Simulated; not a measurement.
Run report: GdGa3Cu, molecular dynamics (part 1 of 7)

GdGa3Cu (disordered cell, 15 atoms in the cell), computed with DFT PBEsol, scalar-relativistic, plane waves, PAW, spin-polarised.

The structure derives from an entry of the Crystallography Open Database. It belongs to a series of runs on one base structure; here: melt, thermostat set to 2040 K. Figures and captions count atoms from 1; the log counts them from 0 in places.

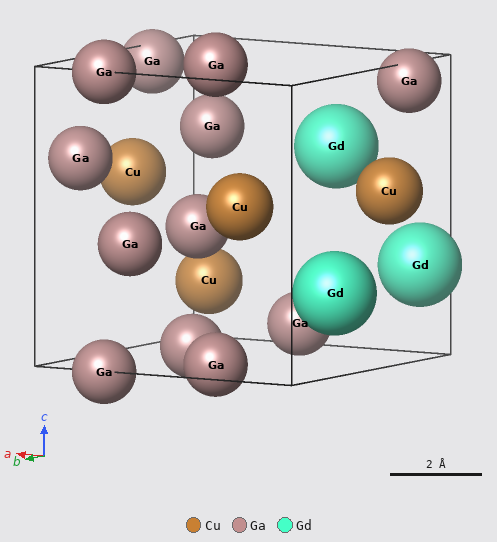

**Figure 1.** The starting structure (spheres-only view of the cell of the calculation, seen at an oblique angle). An atom can appear more than once, as a periodic image.

## The input
```yaml
crystal:
  lattice:
    - [6.7023510753, 0.0, 0.0]
    - [0.0, 6.7023510753, 0.0]
    - [0.0, 0.0, 6.7023510753]
  atoms:
    - { symbol: Cu, position: [0.353360481, 0.7554504297, 0.5481576478] }
    - { symbol: Cu, position: [0.7671411035, 0.2800360618, 0.2265812374] }
    - { symbol: Cu, position: [1.0175475626, 0.3568379175, 0.5812894544] }
    - { symbol: Ga, position: [0.3835276564, 0.8588663792, 0.0308954272] }
    - { symbol: Ga, position: [1.0073790412, 0.2486258898, 0.9385285744] }
    - { symbol: Ga, position: [0.6438209446, 0.5849520498, 1.0475121224] }
    - { symbol: Ga, position: [0.4114111554, 0.2858644643, 0.1066759995] }
    - { symbol: Ga, position: [0.6424272545, 0.5523414035, 0.4433045907] }
    - { symbol: Ga, position: [0.7703786242, 0.9350107044, -0.0100479666] }
    - { symbol: Ga, position: [0.9612887967, 0.7752780989, 0.67361258] }
    - { symbol: Ga, position: [0.7082710152, 0.3555755247, 0.7533334114] }
    - { symbol: Ga, position: [0.6704596565, 0.9336408866, 0.4221526101] }
    - { symbol: Gd, position: [0.0835106955, 0.5947668147, 0.2603589368], spin: 7.65 }
    - { symbol: Gd, position: [0.3565187757, 0.1425344613, 0.6865316287], spin: 7.65 }
    - { symbol: Gd, position: [0.0943792697, 1.0405611287, 0.2976465986], spin: 7.65 }
basis:
  ecutwfc: 420
kpoints:
  mp_grid: { grid: [1, 1, 1] }
hamiltonian:
  xc: pbesol
scf:
  occupations: { method: gaussian, width: 0.1 }
  lower_state_search: "off"
  convergence: { dr2_threshold: 1.0e-06 }
output:
  forces: true
  stress: true
  eigenvalues: true
  populations: true
magnetization:
  spin_polarized: true
md:
  timestep: 3.0
  n_steps: 240
  ensemble: nvt_langevin
  friction: 0.04
  temperature: 2040
  initial_velocities: maxwell_boltzmann
  seed: 422792
```

Launched with:
```bash
dft run input.yaml --threads 8 --pin off --max-ram 14336MiB --backend cpu --events-out ev --progress --plain --runs-dir out
```

## The program's output
```
Warning: md: disabling space-group detection — thermal motion breaks the input geometry's symmetry, so no spatial operation reduces the k-mesh or symmetrises the density; time reversal is kept, so that k and −k are solved as one point where they differ and the mesh holds both, and exact exchange and, on two spinor components, a DFT+U term hold to it where the run has them: on two components no moment then forms, and a state that bears one, which a typed moment (crystal.atoms[].spin; refused beside efield: under a hybrid functional) reaches, can lie lower, under hf by electronvolts; crystal.symmetry.detect: false (a key that needs symmetry detection or time reversal refuses this as the deck is read) with time_reversal: false beside it drops time reversal too
Warning: scf.convergence.dr2_threshold = 1e-6 eV is looser than this run's default, which is 1e-7 eV or tighter. The error in the forces grows as the threshold's square root, so leave the key out unless less accurate forces are enough
Warning: output.stress: scf.convergence.dr2_threshold = 1e-6 eV is looser than the 1.5e-9 eV advised for a printed stress (1e-10 eV for each atom of the cell: 15). What an SCF threshold leaves in a stress goes as its square root, and in the free energy as the threshold itself, and one threshold admits the most on a small cell: of the crystals measured, under no hybrid functional and no lock of the moments, on runs that ended without the residual-converged pass, on stresses that held no estimate of that error, the worst erred by over 100 MPa in a component at 1e-7 eV an atom and by under 5 at 1e-10. Set scf.convergence.dr2_threshold to 1.5e-9 eV or tighter. The threshold is an SCF's pass mark: one that does not reach it within its budget of iterations ends unconverged, or closes short of it on a stop that the run arms, and scf.convergence.dr2_threshold's page says what that costs each kind of run
Gd: projections on atomic orbitals take those of the free atom [Kr 4d10] 4f7 5s2 5p6 5d1 6s2, of charge +0.00 (hamiltonian.pseudopotentials.projection_atoms); the dataset's partial waves leave at most 2.5e-4 of an orbital's norm unspanned inside its sphere
Engine: dft, aarch64-unknown-linux-gnu
Pseudopotentials: kind: paw
Pseudopotential: Cu, paw, valence charge 19, recommended cutoff 420 eV (normal), Cu.paw
Pseudopotential: Ga, paw, valence charge 13, recommended cutoff 420 eV (normal), Ga.paw
Pseudopotential: Gd, paw, valence charge 18, recommended cutoff 420 eV (normal), Gd.paw
Functional definition: PBEsol
  exchange = pbesol_x
  correlation = pbesol_c
Crystal: 15 atoms, lattice volume = 301.080 Å³
Basis set: ecut = 420 eV, 5887 PW (Γ), exchange–correlation on 90×90×90 points (8 copies of the dense FFT grid, shifted against one another)
Bands: 151, of which v1, the nominal top of the filled ones, is band 114 counted from 1 (113 counted from 0)
Symmetry: 1 space group operations
k-points: 1
Non-local potential: Cu, projectors of the file, l = 0: 3, l = 1: 2, l = 2: 3, l = 3: 1
Non-local potential: Ga, projectors of the file, l = 0: 2, l = 1: 2, l = 2: 3, l = 3: 1
Non-local potential: Gd, projectors of the file, l = 0: 3, l = 1: 2, l = 2: 2, l = 3: 3
PAW form: soft (Blöchl's): semilocal exchange-correlation on the pseudo side does not see the compensation charge
PAW frozen core: Cu, regenerated for the run's functional, and the local potential with it (the file was generated under x = pbe(κ = 0.804, μ = 0.2195149727645171), c = pbe(β = 0.06672455060314922))
PAW frozen core: Ga, regenerated for the run's functional, and the local potential with it (the file was generated under x = pbe(κ = 0.804, μ = 0.2195149727645171), c = pbe(β = 0.06672455060314922))
PAW frozen core: Gd, regenerated for the run's functional, and the local potential with it (the file was generated under x = pbe(κ = 0.804, μ = 0.2195149727645171), c = pbe(β = 0.06672455060314922))
PAW one-centre angular grid: Cu, 590 points (default); XC on 64 Gauss nodes
PAW one-centre angular grid: Ga, 590 points (default); XC on 64 Gauss nodes
PAW one-centre angular grid: Gd, 590 points (default); XC on 64 Gauss nodes
Initial density: superposition of atomic densities (chi_scale 0.1, normalization cell, long waves kept (reshape's long-wave potential 0.03 eV rms))
Starting moments: Σ|m| = 22.95 μB on 3 of 15 sites
Initial wavefunctions: pseudopotential atomic-orbital guess
Functional: x = pbesol(κ = 0.804, μ = 0.12345679012345678), c = pbesol(β = 0.046)
SCF iter   1: F=—  HF=-81207.611313 eV  |F-HF|=—  |Δ(HF+E_count)|=         —  Δρ=6.36e-1 (↑4.32e-1 ↓6.36e-1)  dr2=3.66e3  dr2_m=8.82e1  M=4.393 μB ∫|m|=5.114 μB  β_m=0.02  ethr=3.10e-3  ⟨swp⟩=6.0  Hψ=997  notcnv=0
Mixer restart at iter 1: flushing history
preconditioner: auto → Resta (q_TF=auto, 2.605 Å⁻¹)  ε∞=7.1  [insulator: Δε(μ)=0.116 eV  Ē_g=12.201 eV  σ=0.100 eV  W_gap=0.59  n_scr=80 (ndim 8)  ℏωp=30.1 eV  f_vac=0.006  D(μ)=8.86/eV (n_scr^D=80)  ε∞_Penn≈7.1]
spin=Collinear: Resta preconditioning applied to the charge; magnetization (m = ρ↑ − ρ↓) channel mixes plain (no charge-response kernel on spin).
SCF iter   2: F=—  HF=-81146.640519 eV  |F-HF|=—  |Δ(HF+E_count)|=    6.10e1  Δρ=1.64e-1 (↑1.43e-1 ↓1.64e-1)  dr2=1.14e2  dr2_m=4.25e1  M=21.801 μB ∫|m|=22.525 μB  β_m=0.04  ethr=3.10e-3  ⟨swp⟩=3.5  Hψ=625  notcnv=0  defer=48
Mixer restart at iter 2: flushing history
preconditioner: auto → Kerker (q_TF=auto, 2.605 Å⁻¹)  [metal: Δε(μ)=0.094 eV  Ē_g=11.774 eV  σ=0.100 eV  W_gap=0.49  n_scr=80 (ndim 8)  ℏωp=30.1 eV  f_vac=0.006  D(μ)=14.76/eV (n_scr^D=146)]
spin=Collinear: Kerker preconditioning applied to the charge; magnetization (m = ρ↑ − ρ↓) channel mixes plain (no charge-response kernel on spin).
SCF iter   3: F=—  HF=-81144.659811 eV  |F-HF|=—  |Δ(HF+E_count)|=    1.98e0  Δρ=1.57e-1 (↑1.25e-1 ↓1.57e-1)  dr2=4.61e1  dr2_m=4.61e1  M=22.000 μB ∫|m|=23.064 μB  β_m=0.18  ethr=3.10e-3  ⟨swp⟩=2.5  Hψ=380  notcnv=0  defer=41
Mixer restart at iter 3: flushing history
SCF iter   4: F=—  HF=-81143.094664 eV  |F-HF|=—  |Δ(HF+E_count)|=    1.57e0  Δρ=1.31e-1 (↑1.01e-1 ↓1.31e-1)  dr2=3.12e1  dr2_m=3.26e1  M=22.000 μB ∫|m|=22.858 μB  β_m=0.28  ethr=3.10e-3  ⟨swp⟩=2.0  Hψ=332  notcnv=0  defer=41
Mixer restart at iter 4: flushing history
SCF iter   5: F=—  HF=-81141.184905 eV  |F-HF|=—  |Δ(HF+E_count)|=    1.91e0  Δρ=9.89e-2 (↑7.32e-2 ↓9.89e-2)  dr2=2.13e1  dr2_m=1.80e1  M=22.000 μB ∫|m|=22.642 μB  β_m=0.48  ethr=3.10e-3  ⟨swp⟩=2.0  Hψ=432  notcnv=0  defer=41
Mixer restart at iter 5: flushing history
SCF iter   6: F=—  HF=-81138.844417 eV  |F-HF|=—  |Δ(HF+E_count)|=    2.34e0  Δρ=5.76e-2 (↑3.99e-2 ↓5.76e-2)  dr2=1.42e1  dr2_m=5.38e0  M=21.998 μB ∫|m|=22.442 μB  β_m=0.93  ethr=3.10e-3  ⟨swp⟩=2.0  Hψ=425  notcnv=0  defer=41
Mixer restart at iter 6: flushing history
SCF iter   7: F=—  HF=-81137.998486 eV  |F-HF|=—  |Δ(HF+E_count)|=   8.46e-1  Δρ=1.85e-2 (↑1.38e-2 ↓1.85e-2)  dr2=7.87e0  dr2_m=1.24e-1  M=21.987 μB ∫|m|=22.298 μB  β_m=0.30  ethr=3.10e-3  ⟨swp⟩=2.5  Hψ=480  notcnv=0  defer=41
Mixer restart at iter 7: flushing history
spin-set hold released at iteration 7 (site moments contracting): the magnetisation degrees of freedom join the quasi-Newton model from the next iteration; the mixer history was flushed
SCF iter   8: F=—  HF=-81141.485738 eV  |F-HF|=—  |Δ(HF+E_count)|=    3.49e0  Δρ=1.64e-2 (↑1.06e-2 ↓1.64e-2)  dr2=4.53e0  dr2_m=1.36e-1  M=21.999 μB ∫|m|=22.371 μB  β_m=0.65  ethr=3.10e-3  ⟨swp⟩=2.0  Hψ=332  notcnv=0  defer=41
SCF iter   9: F=—  HF=-81145.043019 eV  |F-HF|=—  |Δ(HF+E_count)|=    3.56e0  Δρ=2.75e-2 (↑7.49e-3 ↓2.75e-2)  dr2=3.61e0  dr2_m=4.16e-1  M=21.947 μB ∫|m|=22.129 μB  β_m=0.53  ethr=1.99e-3  ⟨swp⟩=3.0  Hψ=526  notcnv=0  defer=41
SCF iter  10: F=—  HF=-81144.791727 eV  |F-HF|=—  |Δ(HF+E_count)|=   2.51e-1  Δρ=6.22e-3 (↑3.78e-3 ↓6.22e-3)  dr2=4.45e-1  dr2_m=7.96e-3  M=22.000 μB ∫|m|=22.398 μB  β_m=0.59  ethr=1.58e-3  ⟨swp⟩=3.0  Hψ=593  notcnv=0  defer=41
SCF iter  11: F=—  HF=-81144.732980 eV  |F-HF|=—  |Δ(HF+E_count)|=   5.87e-2  Δρ=4.47e-3 (↑2.61e-3 ↓4.47e-3)  dr2=1.62e-1  dr2_m=8.31e-3  M=22.000 μB ∫|m|=22.405 μB  β_m=0.54  ethr=1.95e-4  ⟨swp⟩=2.5  Hψ=545  notcnv=0  defer=41
SCF iter  12: F=—  HF=-81144.696323 eV  |F-HF|=—  |Δ(HF+E_count)|=   3.67e-2  Δρ=3.33e-3 (↑1.60e-3 ↓3.33e-3)  dr2=1.02e-1  dr2_m=5.39e-3  M=22.000 μB ∫|m|=22.381 μB  β_m=0.57  ethr=7.11e-5  ⟨swp⟩=2.5  Hψ=504  notcnv=0  defer=41
SCF iter  13: F=—  HF=-81144.686333 eV  |F-HF|=—  |Δ(HF+E_count)|=   9.99e-3  Δρ=3.14e-3 (↑2.30e-3 ↓3.14e-3)  dr2=6.96e-2  dr2_m=1.79e-3  M=22.000 μB ∫|m|=22.361 μB  β_m=0.49  ethr=4.46e-5  ⟨swp⟩=2.0  Hψ=394  notcnv=0  defer=41
SCF iter  14: F=—  HF=-81144.677916 eV  |F-HF|=—  |Δ(HF+E_count)|=   8.42e-3  Δρ=1.01e-3 (↑5.27e-4 ↓1.01e-3)  dr2=1.15e-2  dr2_m=5.87e-4  M=22.000 μB ∫|m|=22.364 μB  β_m=0.74  ethr=3.05e-5  ⟨swp⟩=2.0  Hψ=396  notcnv=0  defer=41
SCF iter  15: F=—  HF=-81144.677079 eV  |F-HF|=—  |Δ(HF+E_count)|=   8.37e-4  Δρ=6.39e-4 (↑3.82e-4 ↓6.39e-4)  dr2=3.32e-3  dr2_m=1.38e-4  M=22.000 μB ∫|m|=22.356 μB  β_m=0.69  ethr=5.03e-6  ⟨swp⟩=2.0  Hψ=479  notcnv=0  defer=41
SCF iter  16: F=—  HF=-81144.677058 eV  |F-HF|=—  |Δ(HF+E_count)|=   2.15e-5  Δρ=6.30e-4 (↑4.36e-4 ↓6.30e-4)  dr2=2.81e-3  dr2_m=1.10e-4  M=22.000 μB ∫|m|=22.357 μB  β_m=0.57  ethr=1.46e-6  ⟨swp⟩=2.0  Hψ=551  notcnv=0  defer=41
SCF iter  17: F=—  HF=-81144.676766 eV  |F-HF|=—  |Δ(HF+E_count)|=   2.92e-4  Δρ=4.02e-4 (↑1.88e-4 ↓4.02e-4)  dr2=1.09e-3  dr2_m=7.82e-5  M=22.000 μB ∫|m|=22.357 μB  β_m=0.70  ethr=1.23e-6  ⟨swp⟩=2.0  Hψ=469  notcnv=0  defer=41
SCF iter  18: F=—  HF=-81144.676761 eV  |F-HF|=—  |Δ(HF+E_count)|=   4.30e-6  Δρ=1.99e-4 (↑1.64e-4 ↓1.99e-4)  dr2=4.28e-4  dr2_m=2.67e-6  M=22.000 μB ∫|m|=22.359 μB  β_m=0.57  ethr=4.79e-7  ⟨swp⟩=2.0  Hψ=463  notcnv=0  defer=41
SCF iter  19: F=—  HF=-81144.676647 eV  |F-HF|=—  |Δ(HF+E_count)|=   1.14e-4  Δρ=6.41e-5 (↑4.99e-5 ↓6.41e-5)  dr2=8.33e-5  dr2_m=5.01e-7  M=22.000 μB ∫|m|=22.358 μB  β_m=0.61  ethr=1.88e-7  ⟨swp⟩=2.0  Hψ=458  notcnv=0  defer=41
SCF iter  20: F=—  HF=-81144.676647 eV  |F-HF|=—  |Δ(HF+E_count)|=   2.07e-7  Δρ=6.27e-5 (↑5.68e-5 ↓6.27e-5)  dr2=4.46e-5  dr2_m=2.85e-7  M=22.000 μB ∫|m|=22.359 μB  β_m=0.63  ethr=3.65e-8  ⟨swp⟩=2.0  Hψ=463  notcnv=0  defer=41
SCF iter  21: F=—  HF=-81144.676648 eV  |F-HF|=—  |Δ(HF+E_count)|=   1.05e-6  Δρ=6.21e-5 (↑5.09e-5 ↓6.21e-5)  dr2=3.37e-5  dr2_m=1.91e-7  M=22.000 μB ∫|m|=22.359 μB  β_m=0.51  ethr=1.96e-8  ⟨swp⟩=2.0  Hψ=486  notcnv=0  defer=41
SCF iter  22: F=—  HF=-81144.676645 eV  |F-HF|=—  |Δ(HF+E_count)|=   3.24e-6  Δρ=3.88e-5 (↑3.31e-5 ↓3.88e-5)  dr2=1.42e-5  dr2_m=5.58e-8  M=22.000 μB ∫|m|=22.359 μB  β_m=0.43  ethr=1.48e-8  ⟨swp⟩=2.0  Hψ=486  notcnv=0  defer=41
SCF iter  23: F=—  HF=-81144.676643 eV  |F-HF|=—  |Δ(HF+E_count)|=   1.83e-6  Δρ=1.24e-5 (↑1.02e-5 ↓1.24e-5)  dr2=3.63e-6  dr2_m=1.61e-8  M=22.000 μB ∫|m|=22.359 μB  β_m=0.63  ethr=6.24e-9  ⟨swp⟩=2.0  Hψ=309  notcnv=0  defer=41
SCF iter  24: F=—  HF=-81144.676643 eV  |F-HF|=—  |Δ(HF+E_count)|=   3.69e-7  Δρ=1.88e-5 (↑1.57e-5 ↓1.88e-5)  dr2=3.39e-6  dr2_m=1.89e-8  M=22.000 μB ∫|m|=22.359 μB  β_m=0.56  ethr=1.59e-9  ⟨swp⟩=2.0  Hψ=340  notcnv=0  defer=41
SCF iter  25: F=-81144.676642 eV  HF=-81144.676643 eV  |F-HF|=3.06e-7  |Δ(HF+E_count)|=   5.67e-7  Δρ=4.77e-6 (↑4.70e-6 ↓4.77e-6)  dr2=3.73e-7  dr2_m=7.40e-10  M=22.000 μB ∫|m|=22.359 μB  ethr=4.39e-10  ⟨swp⟩=11.0  Hψ=1472  notcnv=0
SCF 1 converged in 25 iterations: F = -81144.676642 eV  dr2 = 3.73e-7
  greatest PAW one-centre occupation: 1.000 electrons in one spin orbital (limit 2), on the Cu atom at site 0 (counted from 0), in its partial waves of l = 0
md step     0: t =     0.00 fs  T =  1904.0 K  F+E_penalty+E_count = -81144.67664223 eV  E_kin = 3.691666 eV  P_inst = -1.0339 GPa  (25 SCF iters)
Initial density: handed on by an earlier stage of this run
Starting moments: Σ|m| = 22.95 μB on 3 of 15 sites; this step starts from the density that it was given
Initial wavefunctions: those handed on with the density
iter 1 solved again at ethr=8.02e-6 eV; its pass at ethr=3.10e-3 eV (dr2=1.83e-2 eV) is discarded
SCF iter   1: F=—  HF=-81144.638734 eV  |F-HF|=—  |Δ(HF+E_count)|=         —  Δρ=6.38e-3 (↑5.31e-3 ↓6.38e-3)  dr2=1.85e-2  dr2_m=8.77e-2  M=22.000 μB ∫|m|=22.362 μB  β_m=0.30  ethr=8.02e-6  ⟨swp⟩=2.5  Hψ=1055  notcnv=0
preconditioner: auto → Resta (q_TF=auto, 2.605 Å⁻¹)  ε∞=6.3  [insulator: Δε(μ)=0.375 eV  Ē_g=13.086 eV  σ=0.100 eV  W_gap=0.99  n_scr=80 (ndim 8)  ℏωp=30.1 eV  f_vac=0.015  D(μ)=0.34/eV (n_scr^D=0)  ε∞_Penn≈6.3]
spin=Collinear: Resta preconditioning applied to the charge; magnetization (m = ρ↑ − ρ↓) channel mixes plain (no charge-response kernel on spin).
SCF iter   2: F=—  HF=-81144.648679 eV  |F-HF|=—  |Δ(HF+E_count)|=   9.94e-3  Δρ=4.58e-3 (↑3.84e-3 ↓4.58e-3)  dr2=9.14e-3  dr2_m=4.58e-2  M=22.000 μB ∫|m|=22.362 μB  β_m=0.65  ethr=8.02e-6  ⟨swp⟩=2.0  Hψ=315  notcnv=0
SCF iter   3: F=—  HF=-81144.670303 eV  |F-HF|=—  |Δ(HF+E_count)|=   2.16e-2  Δρ=2.73e-3 (↑2.44e-3 ↓2.73e-3)  dr2=5.34e-2  dr2_m=3.41e-4  M=22.000 μB ∫|m|=22.359 μB  β_m=0.44  ethr=4.01e-6  ⟨swp⟩=2.0  Hψ=530  notcnv=0
SCF iter   4: F=—  HF=-81144.660896 eV  |F-HF|=—  |Δ(HF+E_count)|=   9.41e-3  Δρ=1.42e-4 (↑1.42e-4 ↓1.33e-4)  dr2=1.75e-4  dr2_m=1.66e-5  M=22.000 μB ∫|m|=22.362 μB  β_m=0.64  ethr=4.01e-6  ⟨swp⟩=2.0  Hψ=530  notcnv=0
SCF iter   5: F=—  HF=-81144.660816 eV  |F-HF|=—  |Δ(HF+E_count)|=   7.96e-5  Δρ=1.09e-4 (↑7.77e-5 ↓1.09e-4)  dr2=1.03e-4  dr2_m=3.62e-6  M=22.000 μB ∫|m|=22.360 μB  β_m=0.63  ethr=7.69e-8  ⟨swp⟩=2.0  Hψ=526  notcnv=0
SCF iter   6: F=—  HF=-81144.660804 eV  |F-HF|=—  |Δ(HF+E_count)|=   1.21e-5  Δρ=7.88e-5 (↑6.41e-5 ↓7.88e-5)  dr2=5.25e-5  dr2_m=5.93e-7  M=22.000 μB ∫|m|=22.362 μB  β_m=0.51  ethr=4.50e-8  ⟨swp⟩=2.0  Hψ=496  notcnv=0
SCF iter   7: F=—  HF=-81144.660797 eV  |F-HF|=—  |Δ(HF+E_count)|=   6.99e-6  Δρ=4.05e-5 (↑3.14e-5 ↓4.05e-5)  dr2=1.45e-5  dr2_m=1.71e-7  M=22.000 μB ∫|m|=22.361 μB  β_m=0.40  ethr=2.30e-8  ⟨swp⟩=2.0  Hψ=504  notcnv=0
SCF iter   8: F=—  HF=-81144.660794 eV  |F-HF|=—  |Δ(HF+E_count)|=   2.85e-6  Δρ=1.07e-5 (↑8.86e-6 ↓1.07e-5)  dr2=1.29e-6  dr2_m=2.97e-8  M=22.000 μB ∫|m|=22.361 μB  β_m=0.65  ethr=6.34e-9  ⟨swp⟩=2.0  Hψ=344  notcnv=0
SCF iter   9: F=-81144.660794 eV  HF=-81144.660795 eV  |F-HF|=1.02e-6  |Δ(HF+E_count)|=   1.22e-7  Δρ=9.78e-6 (↑5.69e-6 ↓9.78e-6)  dr2=8.61e-7  dr2_m=1.88e-8  M=22.000 μB ∫|m|=22.361 μB  ethr=4.39e-10  ⟨swp⟩=7.0  Hψ=1297  notcnv=0
SCF 2 converged in 9 iterations: F = -81144.660794 eV  dr2 = 8.61e-7
[... from here on the iterations of each SCF are left out, up to the last one ...]
md step     1: t =     3.00 fs  T =  1594.6 K  F+E_penalty+E_count = -81144.66079352 eV  E_kin = 3.091709 eV  P_inst = -1.0894 GPa  (9 SCF iters)
[... from here on the SCF iterations and repeated set-up lines of each step are left out, up to the last step ...]
SCF 3 converged in 9 iterations: F = -81144.595498 eV  dr2 = 4.55e-7
md step     2: t =     6.00 fs  T =  2168.3 K  F+E_penalty+E_count = -81144.59549799 eV  E_kin = 4.204039 eV  P_inst = -0.4321 GPa  (9 SCF iters)
SCF 4 converged in 9 iterations: F = -81144.492359 eV  dr2 = 6.23e-7
md step     3: t =     9.00 fs  T =  2144.8 K  F+E_penalty+E_count = -81144.49235879 eV  E_kin = 4.158620 eV  P_inst = -0.1315 GPa  (9 SCF iters)
SCF 5 converged in 9 iterations: F = -81144.367321 eV  dr2 = 6.27e-7
md step     4: t =    12.00 fs  T =  1942.2 K  F+E_penalty+E_count = -81144.36732096 eV  E_kin = 3.765641 eV  P_inst = 0.0759 GPa  (9 SCF iters)
SCF 6 converged in 9 iterations: F = -81144.216495 eV  dr2 = 5.02e-7
md step     5: t =    15.00 fs  T =  1727.7 K  F+E_penalty+E_count = -81144.21649535 eV  E_kin = 3.349741 eV  P_inst = 0.2805 GPa  (9 SCF iters)
SCF 7 converged in 9 iterations: F = -81144.069242 eV  dr2 = 2.38e-7
md step     6: t =    18.00 fs  T =  1504.4 K  F+E_penalty+E_count = -81144.06924211 eV  E_kin = 2.916821 eV  P_inst = 0.4038 GPa  (9 SCF iters)
SCF 8 converged in 9 iterations: F = -81143.939566 eV  dr2 = 2.86e-7
```

The PBEsol dynamics run behind this (15 atoms in its input) needed 8.8 min on 8 threads of Arm Neoverse V1, with a peak memory of 0.67 GiB. The host was shared, so the time is rough. The program was a development build.
